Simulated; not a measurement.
# Neighbours in LaZn₁₃, shell by shell

LaZn₁₃, cubic, space group Fm3̄c (No. 226), a = 12.050 Å. The picture shows the structure after relaxing cell and atoms with r²SCAN.

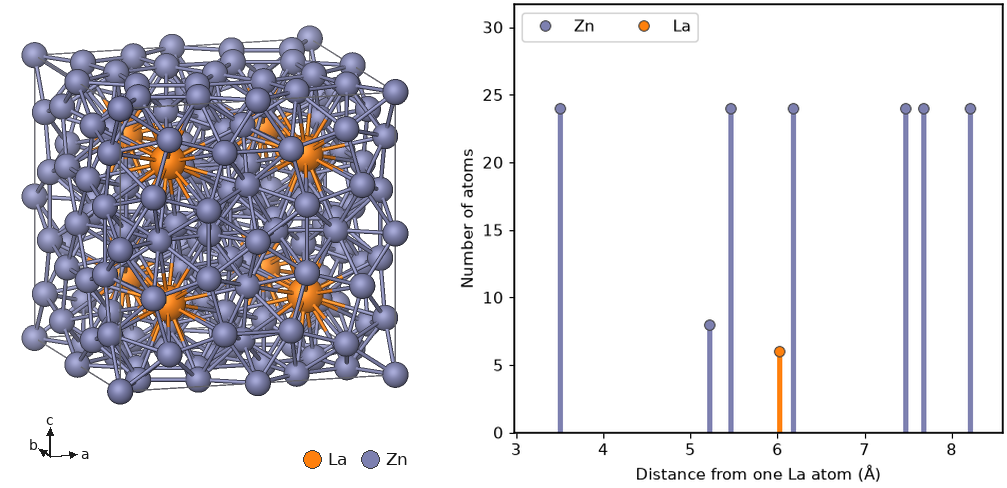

Counting outward from one La, the atoms come in shells: 24 Zn at 3.50 Å, 8 Zn at 5.22 Å, 24 Zn at 5.46 Å and 6 La at 6.03 Å. A pair distribution function has its peaks at these distances, each broadened by the atoms' motion. The nearest other La atoms lie 6.03 Å away, 1.72 times as far as the first shell.

| distance (Å) | element | atoms |
| --- | --- | --- |
| 3.500 | Zn | 24 |
| 5.218 | Zn | 8 |
| 5.455 | Zn | 24 |
| 6.025 | La | 6 |
| 6.179 | Zn | 24 |
| 7.463 | Zn | 24 |
| 7.676 | Zn | 24 |
| 8.206 | Zn | 24 |

Whether LaZn₁₃ takes this structure at room conditions isn't tested here.

Measured cost: 4.2 min on 4 threads of Arm Neoverse V1, shared host (cell relaxation, r2SCAN, LaZn13, 28 atoms, k-mesh 6×6×6, cutoff 500 eV).
